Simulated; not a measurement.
# How the lattice of KI takes up heat

KI in the cubic space group Fm3̄m, with a = 7.093 Å. The phonons behind the curve were computed with r²SCAN by linear response on a 4 × 4 × 4 mesh of wavevectors (a plane-wave cutoff of 500 eV and 8 × 8 × 8 k-points), at the computed lattice constants.

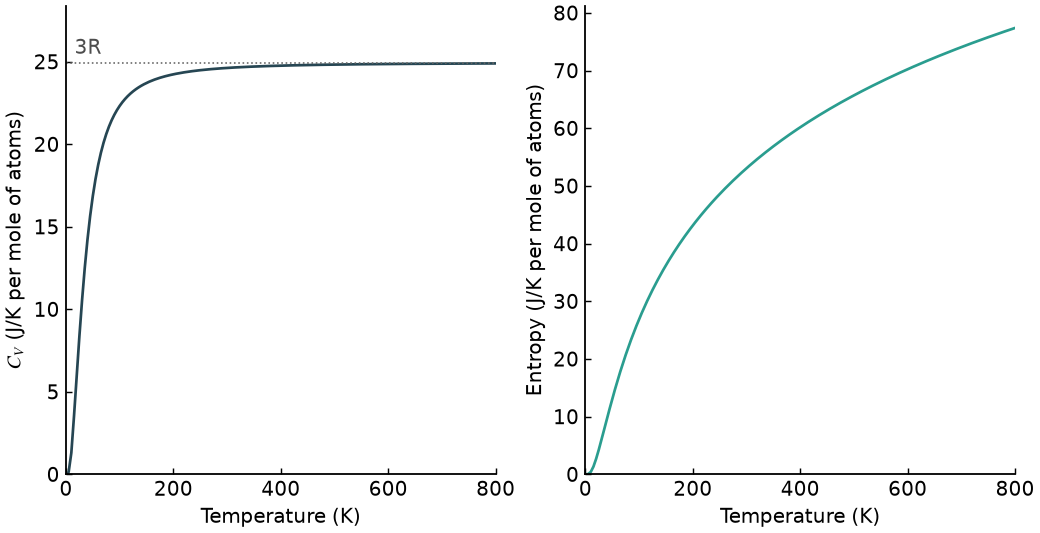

At 300 K the heat capacity is 24.6 J/K per mole of atoms, 99 % of the classical 3R = 24.9. Half of 3R is reached at 35 K and 90 % at 103 K. The highest phonon frequency is 136 cm⁻¹, which corresponds to 196 K: far below that temperature the stiffest modes are hardly excited. The vibrational entropy at 300 K is 53.0 J/K per mole of atoms. All of this is harmonic, at constant volume.

Cost of the run (DFPT phonons, r2SCAN, KI, 2 atoms, k-mesh 8×8×8, cutoff 500 eV, q-mesh 4×4×4): 24 min of wall time on 4 threads of Arm Neoverse V2, shared host.
